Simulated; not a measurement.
# λ, α²F and ρ(T) of Si2W (I4/mmm)

The plan: relax Si2W (I4/mmm), check its phonons, and, if the lattice is stable, compute its Eliashberg function and ρ(T).

Main program and level: unnamed code; DFT PBE, scalar-relativistic, plane waves, PAW; PAW set soft_1.

## 1. Starting point

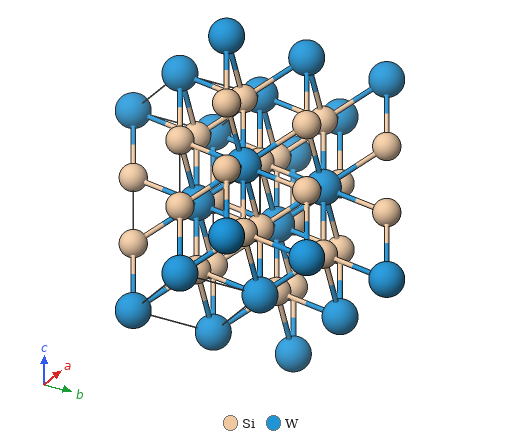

The cell as given, from a free direction (silicon light orange, tungsten blue). 2×2×1 cells are drawn. This picture shows the conventional cell, with its axes. Some periodic images of atoms are drawn too.

## 2. Relaxing cell and atoms

The structure is brought to rest under this functional.

Contents of input.yaml:

```yaml
crystal:
  lattice:
    - [-1.6069, 1.6069, 3.91495]
    - [1.6069, -1.6069, 3.91495]
    - [1.6069, 1.6069, -3.91495]
  atoms:
    - { symbol: Si, position: [0.3347, 0.3347, 0.0] }
    - { symbol: Si, position: [0.6653, 0.6653, 0.0] }
    - { symbol: W, position: [0.0, 0.0, 0.0] }
kpoints:
  mp_grid: { grid: [12, 12, 12] }
hamiltonian:
  xc: pbe
  pseudopotentials: { kind: paw, paw: { folder: soft_1 } }
scf:
  occupations: { method: gaussian, width: 0.1 }
output:
  forces: true
  stress: true
  eigenvalues: true
relax:
  adjacent_minimum: "off"
  f_tol: 0.005
  max_steps: 80
  cell: { stress_tol: 0.05 }
```

On the command line:

```
$ dft run input.yaml --threads 16 --pin off --max-ram 92160MiB --backend cuda --events-out ev --progress --plain --runs-dir out --max-vram 78GiB
```

Numbers of over 12 decimals in the logs are rounded to 6 here.

What it wrote:

```text
Engine: dft, aarch64-unknown-linux-gnu
Pseudopotentials: kind: paw
Pseudopotential: Si, paw, valence charge 4, recommended cutoff 420 eV (normal), soft_1/Si.paw
Pseudopotential: W, paw, valence charge 14, recommended cutoff 420 eV (normal), soft_1/W.paw
Functional definition: PBE
  parameter kappa = 0.804
  parameter beta = 0.066725
  exchange = pbe_x(kappa = kappa, mu = beta*pi^2/3)
  correlation = pbe_c(beta = beta)
[...]
Crystal: 3 atoms, lattice volume = 40.436 Å³
Basis set: ecut = 420 eV, 793 PW (Γ), exchange–correlation on 64×64×64 points (8 copies of the dense FFT grid, shifted against one another)
Bands: 15, of which v1, the nominal top of the filled ones, is band 11 counted from 1 (10 counted from 0)
Symmetry: 16 space group operations
Space group: I4/mmm (ITA 139), of the structure as read, at distance tolerance 3.4e-5 Å
k-points: 163 of 1728
Non-local potential: Si, projectors of the file, l = 0: 2, l = 1: 2, l = 2: 1
Non-local potential: W, projectors of the file, l = 0: 3, l = 1: 2, l = 2: 2, l = 3: 1
PAW form: soft (Blöchl's): semilocal exchange-correlation on the pseudo side does not see the compensation charge
PAW one-centre angular grid: Si, 110 points (default); XC on 64 Gauss nodes
PAW one-centre angular grid: W, 590 points (default); XC on 64 Gauss nodes
Initial density: superposition of atomic densities (chi_scale 0.1, normalization cell, long waves kept (reshape's long-wave potential 0.00 eV rms))
Initial wavefunctions: pseudopotential atomic-orbital guess
[...]
Functional: x = pbe(κ = 0.804, μ = 0.219515), c = pbe(β = 0.066725)
SCF iter   1: F=—  HF=-11658.867769 eV  |F-HF|=—  |Δ(HF+E_count)|=         —  Δρ=5.03e-2  dr2=1.07e0  ethr=3.10e-3  ⟨swp⟩=5.7  Hψ=13788  notcnv=0
preconditioner: auto → Kerker (q_TF=auto, 2.465 Å⁻¹)  [metal: Δε(μ)=0.018 eV  Ē_g=8.287 eV  σ=0.100 eV  W_gap=0.10  n_scr=10 (ndim 8)  ℏωp=21.8 eV  f_vac=0.000  D(μ)=0.15/eV (n_scr^D=0)]
SCF iter   2: F=—  HF=-11658.619133 eV  |F-HF|=—  |Δ(HF+E_count)|=   2.49e-1  Δρ=2.65e-2  dr2=2.21e-1  ethr=3.10e-3  ⟨swp⟩=2.3  Hψ=4692  notcnv=0
[...]
SCF iter   7: F=-11658.550725 eV  HF=-11658.550725 eV  |F-HF|=1.43e-9  |Δ(HF+E_count)|=   7.39e-9  Δρ=2.69e-6  dr2=3.75e-9  ethr=4.55e-10  ⟨swp⟩=5.1  Hψ=10987  notcnv=0
SCF 1 converged in 7 iterations: F = -11658.550725 eV  dr2 = 3.75e-9
  greatest PAW one-centre occupation: 0.999 electrons in one spin orbital (limit 2), on the W atom at site 2 (counted from 0), in its partial waves of l = 0
relax step   1: F+E_penalty+E_count = -11658.55072543 eV  Δ(F+E_penalty+E_count) = +0.000e0 eV  max|allowed force component| = 7.855e-2 eV/Å  Δτ_max = 0.0000 Å  P = +3.342 GPa  Ω = 40.436 Å³  (7 SCF iters, dr2 threshold 1.00e-7 eV, accepted)
[...]
Crystal: 3 atoms, lattice volume = 41.244 Å³
Basis set: ecut = 420 eV, 833 PW (Γ), exchange–correlation on 64×64×64 points (8 copies of the dense FFT grid, shifted against one another)
[...]
iter 1 solved again at ethr=2.14e-6 eV; its pass at ethr=3.10e-3 eV (dr2=4.71e-4 eV) is discarded
SCF iter   1: F=—  HF=-11658.555913 eV  |F-HF|=—  |Δ(HF+E_count)|=         —  Δρ=8.35e-4  dr2=4.34e-4  ethr=2.14e-6  ⟨swp⟩=2.0  Hψ=15841  notcnv=0
preconditioner: auto → Kerker (q_TF=auto, 2.457 Å⁻¹)  [metal: Δε(μ)=0.055 eV  Ē_g=7.988 eV  σ=0.100 eV  W_gap=0.29  n_scr=10 (ndim 8)  ℏωp=21.6 eV  f_vac=0.000  D(μ)=0.22/eV (n_scr^D=0)]
SCF iter   2: F=—  HF=-11658.555841 eV  |F-HF|=—  |Δ(HF+E_count)|=   7.22e-5  Δρ=4.78e-4  dr2=1.14e-4  ethr=1.97e-6  ⟨swp⟩=1.0  Hψ=2464  notcnv=0
[...]
SCF iter   4: F=-11658.555851 eV  HF=-11658.555851 eV  |F-HF|=1.07e-7  |Δ(HF+E_count)|=   1.60e-6  Δρ=2.35e-5  dr2=2.38e-7  ethr=1.36e-9  ⟨swp⟩=4.0  Hψ=11916  notcnv=0
SCF 2 converged in 4 iterations: F = -11658.555851 eV  dr2 = 2.38e-7
relax step   2: F+E_penalty+E_count = -11658.55585122 eV  Δ(F+E_penalty+E_count) = -5.126e-3 eV  max|allowed force component| = 2.706e-2 eV/Å  Δτ_max = 0.0027 Å  P = -1.165 GPa  Ω = 41.244 Å³  energy of the carried Pulay correction = -2.058e-4 eV  (4 SCF iters, dr2 threshold 3.00e-7 eV, accepted)
[...]
Crystal: 3 atoms, lattice volume = 41.026 Å³
[...]
iter 1 solved again at ethr=1.87e-7 eV; its pass at ethr=3.10e-3 eV (dr2=4.12e-5 eV) is discarded
[...]
SCF iter   4: F=-11658.556791 eV  HF=-11658.556791 eV  |F-HF|=1.15e-8  |Δ(HF+E_count)|=   2.27e-7  Δρ=7.04e-6  dr2=2.09e-8  ethr=1.36e-9  ⟨swp⟩=5.0  Hψ=11049  notcnv=0
SCF 3 converged in 4 iterations: F = -11658.556791 eV  dr2 = 2.09e-8
relax step   3: F+E_penalty+E_count = -11658.55679091 eV  Δ(F+E_penalty+E_count) = -9.397e-4 eV  max|allowed force component| = 4.312e-3 eV/Å  Δτ_max = 0.0005 Å  P = -0.027 GPa  Ω = 41.026 Å³  energy of the carried Pulay correction = -1.507e-4 eV  (4 SCF iters, dr2 threshold 3.00e-7 eV, accepted)
[...]
relax step   4: F+E_penalty+E_count = -11658.55679430 eV  Δ(F+E_penalty+E_count) = -3.393e-6 eV  max|allowed force component| = 6.847e-4 eV/Å  Δτ_max = 0.0002 Å  P = +0.003 GPa  Ω = 41.022 Å³  energy of the carried Pulay correction = -1.496e-4 eV  (3 SCF iters, dr2 threshold 1.51e-8 eV, accepted)
[...]
iter 1 solved again at ethr=2.21e-8 eV; its pass at ethr=3.10e-3 eV (dr2=4.86e-6 eV) is discarded
SCF iter   1: F=—  HF=-11658.556930 eV  |F-HF|=—  |Δ(HF+E_count)|=         —  Δρ=3.01e-5  dr2=3.97e-8  ethr=2.21e-8  ⟨swp⟩=3.1  Hψ=20873  notcnv=0
SCF iter   2: F=—  HF=-11658.556944 eV  |F-HF|=—  |Δ(HF+E_count)|=   1.34e-5  Δρ=1.58e-5  dr2=1.10e-8  ethr=1.80e-10  ⟨swp⟩=2.7  Hψ=4213  notcnv=0
SCF iter   3: F=—  HF=-11658.556944 eV  |F-HF|=—  |Δ(HF+E_count)|=   6.26e-8  Δρ=7.14e-7  dr2=1.17e-10  ethr=4.99e-11  ⟨swp⟩=2.3  Hψ=4125  notcnv=0
SCF iter   4: F=-11658.556944 eV  HF=-11658.556944 eV  |F-HF|=7.28e-12  |Δ(HF+E_count)|=  3.09e-11  Δρ=1.36e-7  dr2=1.14e-11  ethr=1.00e-12  ⟨swp⟩=5.7  Hψ=12122  notcnv=0
SCF 5 converged in 4 iterations: F = -11658.556944 eV  dr2 = 1.14e-11
relax step   5: F+E_penalty+E_count = -11658.55694378 eV  Δ(F+E_penalty+E_count) = -1.495e-4 eV  max|allowed force component| = 6.933e-4 eV/Å  Δτ_max = 0.0000 Å  P = +0.003 GPa  Ω = 41.022 Å³  stress off target by 1.20e-2 GPa  SCF on the basis re-selected at this cell (its energy is not comparable with the rows above)  (4 SCF iters)
basis re-selected at this cell: Δ(F+E_penalty+E_count) = -1.495e-4 eV, ΔP = -0.001 GPa vs the last step (what re-selecting the basis moved, of the pressure what is left beyond the Pulay correction that the steps carried, after the strain that the cell walked since its last selection, with what the two solves' SCF thresholds leave and, on support functions, any second-order correction that the steps lacked; it is no m [...]
SCF converged after 4 iterations
Free energy (F): -11658.556944 eV
Harris-Foulkes:  -11658.556944 eV  (|F-HF|=7.28e-12)
Internal energy: -11658.555855 eV  (E = F + TS)
E sigma→0 (E₀):  -11658.556399 eV
Entropy (-TS):   -0.001089 eV (-0.363 meV/atom)
Fermi energy:    16.408931 eV
--- Per-component energies (eV) ---
  E_band       = -87.554899
  E_kinetic    = 511.374409
  E_local      = -893.164549  (includes V_loc(G=0)·N_el)
  E_nonlocal   = 18.074109
  E_hartree    = 386.720293
  E_xc         = -384.419650
  E_vxc        = -332.156499  (∫ρ·V_xc dr)
  E_paw        = -9600.693122  (= ΣΔE_a)
  E_vpaw       = -165.123054  (= ΣTr[D̂ρ^β])
  E_aug_tail   = 0.000211  (compensation charges beyond the density's cutoff)
  E_ewald      = -1696.447556
  E_smearing   = -0.001089  (= −TS)
  E_closure    = 0.000000  (closes the sum)
  Σ components = -11658.556944   (vs F -11658.556944, Δ=0.00e0)
--- Forces (eV/Å), atoms counted from 1 ---
  atom   1  Si     0.00000000    -0.00000000     0.00069332
  atom   2  Si    -0.00000000    -0.00000000    -0.00069332
  atom   3  W     -0.00000000    -0.00000000    -0.00000000
  max |Σ_I F_I| component: 1.39e-17 eV/Å
--- Stress (GPa, compression-positive) ---
       -0.001981       0.000000      -0.000000
        0.000000      -0.001981       0.000000
        0.000000       0.000000       0.011977
  P = ⅓ Tr σ = 0.0027 GPa (0.027 kbar)
--- Band table (eV; the first three rows and the last of 163) ---
  k-point 0: bands = [... 7 lower, 13.1399, 13.5826, 13.5826, 16.9978, 19.0464, 19.3728, 19.4385, 19.4385]
  k-point 1: bands = [... 7 lower, 13.0476, 13.1870, 14.2029, 15.9802, 18.7776, 19.5980, 19.6224, 19.9619]
  k-point 2: bands = [... 7 lower, 11.9819, 13.3460, 14.2521, 14.6745, 18.7823, 19.9383, 20.0030, 20.4974]
  k-point 162: bands = [... 7 lower, 13.8469, 15.5470, 15.5470, 15.8990, 15.8990, 17.1695, 20.8208, 21.1124]
--- Relaxed structure (4 steps of the walk, 4 accepted, 1 SCFs on fresh bases) ---
  F+E_penalty+E_count = -11658.55694378 eV   max|allowed force component| = 6.933e-4 eV/Å   (the final SCF, on the basis selected at the relaxed cell)
  cell:  # Å, volume = 41.0219 Å³
    - [-1.614417, 1.614417, 3.934814]
    - [1.614417, -1.614417, 3.934814]
    - [1.614417, 1.614417, -3.934814]
  atoms:
    - { symbol: Si, position: [0.334441, 0.334441, 0] }
    - { symbol: Si, position: [0.665559, 0.665559, 0] }
    - { symbol: W, position: [0, 0, 0] }
```

Run time: 4.1 s. Hardware: 1 × NVIDIA GB200 with 16 threads of Arm Neoverse V2, shared host; peak memory 1.1 GiB; 16 s of CPU time.

The steps of the relaxation:

| step | energy less that of the first step (eV) | largest force component (eV/Å) | pressure (GPa) | volume (Å³) |
| --- | --- | --- | --- | --- |
| 1 | 0.0000 | 0.0785 | 3.34 | 40.44 |
| 2 | -0.0051 | 0.0271 | -1.17 | 41.24 |
| 3 | -0.0061 | 0.0043 | -0.03 | 41.03 |
| 4 | -0.0061 | 0.0007 | 0.00 | 41.02 |
| 5* | -0.0062 | 0.0007 | 0.00 | 41.02 |

Relaxation steps marked * repeat the geometry before them on a plane-wave basis chosen anew for their cell, so energy and pressure can jump there.

The run keeps the 16 symmetry operations that it works with, so distortions that break them were not tested.

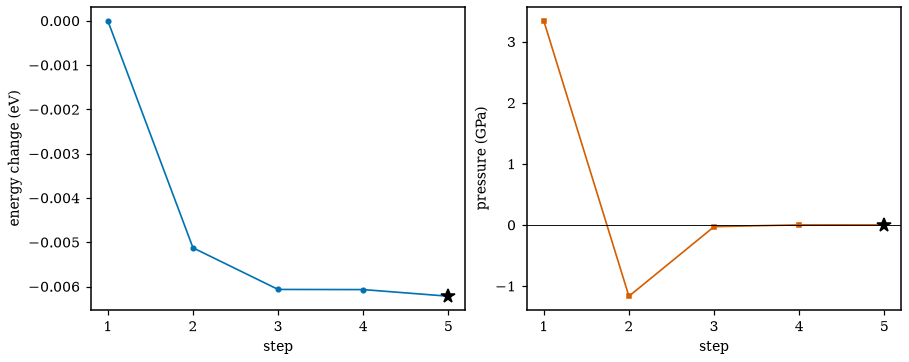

Energy and pressure along the relaxation. Stars mark steps on a basis chosen anew.

| conventional cell, symmetrised | before | after | change |
| --- | --- | --- | --- |
| a (Å) | 3.214 | 3.229 | +0.5 % |
| b (Å) | 3.214 | 3.229 | +0.5 % |
| c (Å) | 7.830 | 7.870 | +0.5 % |
| volume (Å³/atom) | 13.48 | 13.67 | +1.4 % |

Final coordinates:

```
Si W
1.0
    -1.61442    1.61442    3.93481
     1.61442   -1.61442    3.93481
     1.61442    1.61442   -3.93481
Si W
2 1
Cartesian
  0.0000 0.0000 2.6319
  0.0000 0.0000 5.2377
  0.0000 0.0000 0.0000
```

Numbers from this step:

```yaml
pressure: 0.002672 GPa
volume_per_atom: 13.67 Å³/atom
metallic_on_mesh: yes
gap_on_the_k_mesh: 0 eV
```

The largest force is now 6.9e-4 eV/Å and the largest stress component 0.012 GPa.

## 3. Tight relaxation

Phonons are second derivatives about the minimum, so the remaining forces must be small: the thresholds are tightened.

input.yaml, the sections that differ from step 2:

```yaml
crystal:
  lattice:
    - [-1.6144171455, 1.6144171455, 3.934813684]
    - [1.6144171455, -1.6144171455, 3.934813684]
    - [1.6144171455, 1.6144171455, -3.934813684]
  atoms:
    - { symbol: Si, position: [0.3344414646, 0.3344414646, 0.0] }
    - { symbol: Si, position: [0.6655585354, 0.6655585354, 0.0] }
    - { symbol: W, position: [0.0, 0.0, 0.0] }
scf:
  occupations: { method: methfessel_paxton, width: 0.2 }
relax:
  adjacent_minimum: "off"
  f_tol: 0.001
  max_steps: 60
  cell: { stress_tol: 0.01 }
# kpoints, hamiltonian, output: as in step 2
```

What it wrote:

```text
[the first part of the log is left out]
  E_vxc        = -332.160180  (∫ρ·V_xc dr)
  E_paw        = -9600.694209  (= ΣΔE_a)
  E_vpaw       = -165.124501  (= ΣTr[D̂ρ^β])
  E_aug_tail   = 0.000211  (compensation charges beyond the density's cutoff)
  E_ewald      = -1696.465176
  E_smearing   = 0.001391  (= −TS)
  E_closure    = 0.000000  (closes the sum)
  Σ components = -11658.556077   (vs F -11658.556077, Δ=0.00e0)
--- Forces (eV/Å), atoms counted from 1 ---
  atom   1  Si     0.00000000     0.00000000     0.00018330
[...]
0.000000       0.001633       0.000000
       -0.000000       0.000000       0.003498
  P = ⅓ Tr σ = 0.0023 GPa (0.023 kbar)
--- Band table (eV; the first three rows and the last of 163) ---
[...]
--- Relaxed structure (3 steps of the walk, 3 accepted, 1 SCFs on fresh bases) ---
[...]
cell:  # Å, volume = 41.0200 Å³
    - [-1.614474, 1.614474, 3.934358]
    - [1.614474, -1.614474, 3.934358]
    - [1.614474, 1.614474, -3.934358]
  atoms:
    - { symbol: Si, position: [0.334474, 0.334474, 0] }
    - { symbol: Si, position: [0.665526, 0.665526, 0] }
    - { symbol: W, position: [0, 0, 0] }
```

Wall time 3.2 s (1 × NVIDIA GB200 with 16 threads); peak memory 1.1 GiB.

Little changed from the start: no atom moved by 0.005 Å and no cell edge by 0.1 %.

This step gave:

```yaml
pressure: 0.002255 GPa
```

The largest force is now 1.8e-4 eV/Å and the largest stress component 0.0035 GPa, small enough for phonons.

(Part 1 of 2 ends here.)

[Logs are printed without paths, hosts, clocks, repeated set-up lines and the standing remarks that a program may print on its own settings, such as how far it seeks lower states.]

[Hosts, paths, dates, database ids (printed as entryN), source tags and the programs' standing remarks are cut or masked in the printed files.]
